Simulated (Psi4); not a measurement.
**NO (SMILES [N]=O): U-wB97X/def2-TZVPPD**

Aim: the vertical ionisation energy of NO at U-wB97X/def2-TZVPPD, from 2 runs. The job is set up through a Python script.

The calculation is run with Psi4 1.11.

4 further runs of the same task are left out: 3 that didn't finish, 1 set aside as unsound or not needed.

**Measured values to compare with.**

NIST CCCBDB quotes, for the gas: dipole moment 0.15 D.

The results are compared with them further down.

## 1. Starting point

NO: 2 atoms, total charge 0, spin state doublet. As SMILES, `[N]=O`. Geometry: relaxed at PBE0-D4/def2-TZVP.

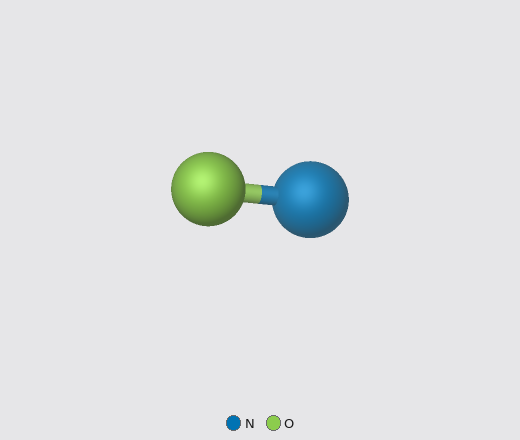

Viewed from a chosen angle; nitrogen blue, oxygen green.

## 2. Energy and forces at U-wB97X/def2-TZVPPD

no.xyz

```xyz
2
NO
N     -0.483620     0.177030    -0.243990
O      0.483620    -0.177030     0.243990
```

calc.py

```python
import psi4

psi4.set_memory(2200000000)
psi4.set_num_threads(1)
psi4.set_output_file('output.dat', False)

with open('no.xyz') as f:
    atoms = ''.join(f.readlines()[2:])
geom = psi4.geometry('0 2\n' + atoms + 'symmetry c1\nno_reorient\nno_com')

psi4.set_options({
    'basis': 'def2-TZVPPD',
    'reference': 'uks',
    'puream': True,
    'e_convergence': 1e-09,
    'd_convergence': 1e-08,
    'scf_type': 'pk',
    'dft_radial_points': 99,
    'dft_spherical_points': 590,
    'maxiter': 100,
})

result, w = psi4.gradient("wb97x", return_wfn=True)
print('gradient / Eh bohr^-1')
print(result.np.round(6))
print(f'energy = {w.energy():.10f} Eh')
for k, v in sorted(psi4.core.scalar_variables().items()):
    print(f'{k:45s} {v:18.10f}')
```

On the command line:

```bash
$ python calc.py
```

output.dat:

```text
Psi4 1.11 release

gradient() will perform analytic gradient computation.

   => Loading Basis Set <=

    Name: DEF2-TZVPPD
    Role: ORBITAL
    Keyword: BASIS

         ---------------------------------------------------------
                                   SCF
                              UKS Reference
                        1 Threads,   2098 MiB Core
         ---------------------------------------------------------

  ==> Geometry <==

    Molecular point group: c1
    Full point group: C_inf_v

    Geometry (in Angstrom), charge = 0, multiplicity = 2:

       Center              X                  Y                   Z               Mass
    ------------   -----------------  -----------------  -----------------  -----------------
         N           -0.483620000000     0.177030000000    -0.243990000000    14.003074004430
         O            0.483620000000    -0.177030000000     0.243990000000    15.994914619570

  Running in c1 symmetry.

  Rotational constants: A = ************  B =      1.73039  C =      1.73039 [cm^-1]
  Rotational constants: A = ************  B =  51875.68053  C =  51875.68053 [MHz]
  Nuclear repulsion =   26.000310596404553

  Charge       = 0
  Multiplicity = 2
  Electrons    = 15
  Nalpha       = 8
  Nbeta        = 7

  ==> Algorithm <==

  SCF Algorithm Type is PK.
  DIIS enabled.
  MOM disabled.
  Fractional occupation disabled.
  Guess Type is SAD.
  Energy threshold   = 1.00e-09
  Density threshold  = 1.00e-08
  Integral threshold = 1.00e-12

  ==> Primary Basis <==

  Basis Set: DEF2-TZVPPD
    Blend: DEF2-TZVPPD
    Number of shells: 27
    Number of basis functions: 77
    Number of Cartesian functions: 89
    Spherical Harmonics?: true
    Max angular momentum: 3

  ==> DFT Potential <==

   => LibXC <=

    Version 7.1.2

   => Composite Functional: WB97X <=

    wB97X Hyb-GGA Exchange-Correlation Functional

    Deriv               =              1
    GGA                 =           TRUE
    Meta                =          FALSE

    Exchange Hybrid     =           TRUE
    MP2 Hybrid          =          FALSE

   => Exchange-Correlation Functionals <=

    1.0000   wB97X range-separated functional

   => Exact (HF) Exchange <=

    0.8423            HF,LR [omega = 0.3000]
    0.1577               HF

   => LibXC Density Thresholds  <==

    XC_HYB_GGA_XC_WB97X:  1.00E-14

   => Molecular Quadrature <=

    Radial Scheme          =       TREUTLER
    Pruning Scheme         =           NONE
    Nuclear Scheme         =       TREUTLER

    Blocking Scheme        =         OCTREE
    BS radius alpha        =              1
    Pruning alpha          =              1
    Radial Points          =             99
    Spherical Points       =            590
    Total Points           =         115277
    Total Blocks           =            908
    Max Points             =            256
    Max Functions          =             77
    Weights Tolerance      =       1.00E-15

  ==> Integral Setup <==

  Using in-core PK algorithm.
   Calculation information:
      Number of atoms:                   2
      Number of AO shells:              27
      Number of primitives:             45
      Number of atomic orbitals:        89
      Number of basis functions:        77

      Integral cutoff                 1.00e-12
      Number of threads:                 1

  Performing in-core PK
  Using 13531518 doubles for integral storage.
  We computed 71244 shell quartets total.
  Whereas there are 71631 unique shell quartets.

  Computing range-separated integrals for PK
  We computed 71244 wK shell quartets total.
  Whereas there are 71631 wK unique shell quartets.

  ==> DiskJK: Disk-Based J/K Matrices <==

    J tasked:                  Yes
    K tasked:                  Yes
    wK tasked:                 Yes
    Omega:               3.000E-01
    Memory [MiB]:             1334
    Schwarz Cutoff:          1E-12

  Cached 100.0% of DFT collocation blocks in 0.234 [GiB].

  Minimum eigenvalue in the overlap matrix is 2.8987434514E-04.
  Reciprocal condition number of the overlap matrix is 5.1182636592E-05.
    Using symmetric orthogonalization.

  ==> Pre-Iterations <==

  SCF Guess: Superposition of Atomic Densities via on-the-fly atomic UHF (no occupation information).

   -------------------------
    Irrep   Nso     Nmo
   -------------------------
     A         77      77
   -------------------------
    Total      77      77
   -------------------------

  ==> Iterations <==

                        Total Energy        Delta E     RMS |[F,P]|

   @UKS iter SAD:  -129.34607164065284   -1.29346e+02   0.00000e+00
   @UKS iter   1:  -129.89644297728725   -5.50371e-01   2.81947e-03 DIIS/ADIIS
   @UKS iter   2:  -129.91073018101571   -1.42872e-02   1.50263e-03 DIIS/ADIIS
   @UKS iter   3:  -129.91309060142203   -2.36042e-03   8.77545e-04 DIIS/ADIIS
   @UKS iter   4:  -129.91452103472824   -1.43043e-03   1.51391e-04 DIIS/ADIIS
   @UKS iter   5:  -129.91459154235852   -7.05076e-05   3.65711e-05 DIIS
   @UKS iter   6:  -129.91459890632308   -7.36396e-06   1.54994e-05 DIIS
   @UKS iter   7:  -129.91460316178191   -4.25546e-06   7.62234e-06 DIIS
   @UKS iter   8:  -129.91460454995459   -1.38817e-06   2.73006e-06 DIIS
   @UKS iter   9:  -129.91460471519017   -1.65236e-07   1.08181e-06 DIIS
   @UKS iter  10:  -129.91460474264636   -2.74562e-08   2.51153e-07 DIIS
   @UKS iter  11:  -129.91460474374944   -1.10307e-09   3.42421e-08 DIIS
   @UKS iter  12:  -129.91460474376242   -1.29887e-11   5.55156e-09 DIIS
  Energy and wave function converged.

  ==> Post-Iterations <==

   Electrons on quadrature grid:
      Nalpha   =    7.9999999995 ; deviation = -5.461e-10
      Nbeta    =    7.0000000005 ; deviation = 5.147e-10
      Ntotal   =   15.0000000000 ; deviation = -3.137e-11

   @Spin Contamination Metric:   3.465709881E-03
   @S^2 Expected:                7.500000000E-01
   @S^2 Observed:                7.534657099E-01
   @S   Expected:                5.000000000E-01
   @S   Observed:                5.000000000E-01

    Orbital Energies [Eh]
    ---------------------

    Alpha Occupied:

       1A    -19.334882     2A    -14.531009     3A     -1.384700
       4A     -0.811542     5A     -0.660118     6A     -0.630366
       7A     -0.604417     8A     -0.322020

    Alpha Virtual:

       9A     -0.003248    10A      0.112583    11A      0.131824
      12A      0.132777    13A      0.138149    14A      0.211276
      15A      0.368317    16A      0.368567    17A      0.400565
      18A      0.405647    19A      0.416463    20A      0.468739
      21A      0.512222    22A      0.512810    23A      0.512873
      24A      0.559402    25A      0.559467    26A      0.569773
      27A      0.569972    28A      0.629287    29A      0.779377
      30A      0.924035    31A      0.953479    32A      0.954247
      33A      1.219246    34A      1.270251    35A      1.271216
      36A      1.412425    37A      1.412515    38A      1.707517
      39A      1.825460    40A      1.825942    41A      2.028213
      42A      2.032691    43A      2.268411    44A      2.270353
      45A      2.275531    46A      2.360125    47A      2.652227
      48A      3.027558    49A      3.029114    50A      3.284444
      51A      3.878781    52A      3.879384    53A      3.886954
      54A      3.887244    55A      3.910016    56A      4.248931
      57A      4.252988    58A      4.610412    59A      4.615101
      60A      4.796795    61A      4.849029    62A      4.849211
      63A      5.160475    64A      5.160530    65A      5.443171
      66A      5.672735    67A      5.673263    68A      6.392810
      69A      6.394331    70A      6.525339    71A      6.526575
      72A      7.014068    73A      7.018221    74A      7.216099
      75A      7.406767    76A     31.960211    77A     43.992843

    Beta Occupied:

       1A    -19.326956     2A    -14.519396     3A     -1.362380
       4A     -0.772363     5A     -0.618890     6A     -0.584265
       7A     -0.577766

    Beta Virtual:

       8A      0.013657     9A      0.049525    10A      0.116014
      11A      0.132650    12A      0.138899    13A      0.142505
      14A      0.213413    15A      0.367337    16A      0.367412
      17A      0.407704    18A      0.413384    19A      0.415121
      20A      0.476277    21A      0.512704    22A      0.517016
      23A      0.521970    24A      0.559086    25A      0.559149
      26A      0.571874    27A      0.580608    28A      0.633865
      29A      0.793492    30A      0.926121    31A      0.955215
      32A      0.965958    33A      1.222101    34A      1.293403
      35A      1.293802    36A      1.416562    37A      1.441454
      38A      1.719534    39A      1.845041    40A      1.845212
      41A      2.041834    42A      2.066806    43A      2.282152
      44A      2.296943    45A      2.310603    46A      2.369286
      47A      2.663484    48A      3.036463    49A      3.062816
      50A      3.298681    51A      3.903175    52A      3.903348
      53A      3.927241    54A      3.930804    55A      3.930844
      56A      4.258741    57A      4.287511    58A      4.670133
      59A      4.670496    60A      4.817154    61A      4.860014
      62A      4.893480    63A      5.183535    64A      5.183542
      65A      5.462658    66A      5.691623    67A      5.691929
      68A      6.427217    69A      6.427401    70A      6.534227
      71A      6.562470    72A      7.020479    73A      7.048642
      74A      7.237411    75A      7.419303    76A     31.978632
      77A     44.002117

    Final Occupation by Irrep:
              A
    DOCC [     7 ]
    SOCC [     1 ]
    NA   [     8 ]
    NB   [     7 ]

  @UKS Final Energy:  -129.91460474376242

   => Energetics <=

    Nuclear Repulsion Energy =             26.0003105964045531
    One-Electron Energy =                -228.3945893197804082
    Two-Electron Energy =                  83.4870424720785280
    DFT Exchange-Correlation Energy =     -11.0073684924650994
    Empirical Dispersion Energy =           0.0000000000000000
    VV10 Nonlocal Energy =                  0.0000000000000000
    Total Energy =                       -129.9146047437624247

  UHF NO Occupations:
  HONO-2 :    6  A 1.9994869
  HONO-1 :    7  A 1.9991160
  HONO-0 :    8  A 1.0000000
  LUNO+0 :    9  A 0.0008840
  LUNO+1 :   10  A 0.0005131
  LUNO+2 :   11  A 0.0002004
  LUNO+3 :   12  A 0.0001149

Computation Completed

Properties will be evaluated at   0.000000,   0.000000,   0.000000 [a0]

Properties computed using the SCF density matrix

 Multipole Moments:

 ------------------------------------------------------------------------------------
     Multipole            Electronic (a.u.)      Nuclear  (a.u.)        Total (a.u.)
 ------------------------------------------------------------------------------------

 L = 1.  Multiply by 2.5417464519 to convert [e a0] to [Debye]
 Dipole X            :         -0.8663165            0.9139093            0.0475929
 Dipole Y            :          0.3171168           -0.3345382           -0.0174215
 Dipole Z            :         -0.4370633            0.4610743            0.0240110
 Magnitude           :                                                    0.0560813

 ------------------------------------------------------------------------------------

	total time  =         16 seconds =       0.27 minutes

         ------------------------------------------------------------
                                   SCF GRAD
         ------------------------------------------------------------

  ==> Geometry <==

    Molecular point group: c1
    Full point group: C_inf_v

    Geometry (in Angstrom), charge = 0, multiplicity = 2:

       Center              X                  Y                   Z               Mass
    ------------   -----------------  -----------------  -----------------  -----------------
         N           -0.483620000000     0.177030000000    -0.243990000000    14.003074004430
         O            0.483620000000    -0.177030000000     0.243990000000    15.994914619570

  Nuclear repulsion =   26.000310596404553

  ==> Basis Set <==

  Basis Set: DEF2-TZVPPD
    Blend: DEF2-TZVPPD
    Number of shells: 27
    Number of basis functions: 77
    Number of Cartesian functions: 89
    Spherical Harmonics?: true
    Max angular momentum: 3

  ==> DirectJKGrad: Integral-Direct SCF Gradients <==

    Gradient:                    1
    J tasked:                  Yes
    K tasked:                  Yes
    wK tasked:                 Yes
    Omega:               3.000E-01
    Integrals threads:           1
    Schwarz Cutoff:          1E-12

  ==> DFT Potential <==

   => LibXC <=

    Version 7.1.2

   => Composite Functional: WB97X <=

    wB97X Hyb-GGA Exchange-Correlation Functional

    Deriv               =              1
    GGA                 =           TRUE
    Meta                =          FALSE

    Exchange Hybrid     =           TRUE
    MP2 Hybrid          =          FALSE

   => Exchange-Correlation Functionals <=

    1.0000   wB97X range-separated functional

   => Exact (HF) Exchange <=

    0.8423            HF,LR [omega = 0.3000]
    0.1577               HF

   => LibXC Density Thresholds  <==

    XC_HYB_GGA_XC_WB97X:  1.00E-14

   => Molecular Quadrature <=

    Radial Scheme          =       TREUTLER
    Pruning Scheme         =           NONE
    Nuclear Scheme         =       TREUTLER

    Blocking Scheme        =         OCTREE
    BS radius alpha        =              1
    Pruning alpha          =              1
    Radial Points          =             99
    Spherical Points       =            590
    Total Points           =         115277
    Total Blocks           =            908
    Max Points             =            256
    Max Functions          =             77
    Weights Tolerance      =       1.00E-15

  -Total Gradient:
     Atom            X                  Y                   Z
    ------   -----------------  -----------------  -----------------
       1        0.000262192246    -0.000095975958     0.000132277995
       2       -0.000261471931     0.000095712286    -0.000131914591

	total time  =         12 seconds =       0.20 minutes
```

Standard output:

```text
gradient / Eh bohr^-1
[[ 2.62e-04 -9.60e-05  1.32e-04]
 [-2.61e-04  9.60e-05 -1.32e-04]]
energy = -129.9146047438 Eh
CURRENT ENERGY                                   -129.9146047438
CURRENT REFERENCE ENERGY                         -129.9146047438
DD SOLVATION ENERGY                                 0.0000000000
DFT FUNCTIONAL TOTAL ENERGY                      -129.9146047438
DFT TOTAL ENERGY                                 -129.9146047438
DFT VV10 ENERGY                                     0.0000000000
DFT XC ENERGY                                     -11.0073684925
GRID ELECTRONS ALPHA                                7.9999999995
GRID ELECTRONS BETA                                 7.0000000005
GRID ELECTRONS TOTAL                               15.0000000000
NUCLEAR REPULSION ENERGY                           26.0003105964
ONE-ELECTRON ENERGY                              -228.3945893198
PCM POLARIZATION ENERGY                             0.0000000000
PE ENERGY                                           0.0000000000
SCF ITERATION ENERGY                             -129.9146047438
SCF ITERATIONS                                     12.0000000000
SCF TOTAL ENERGY                                 -129.9146047438
TWO-ELECTRON ENERGY                                83.4870424721
XC GRID RADIAL POINTS                              99.0000000000
XC GRID SPHERICAL POINTS                          590.0000000000
XC GRID TOTAL POINTS                           115277.0000000000
```

It took 32 s on 1 thread of Intel Xeon at 2.50GHz (Skylake/Cascade Lake), shared host; peak memory 0.55 GiB.

(Part 1 of 2 ends here.)
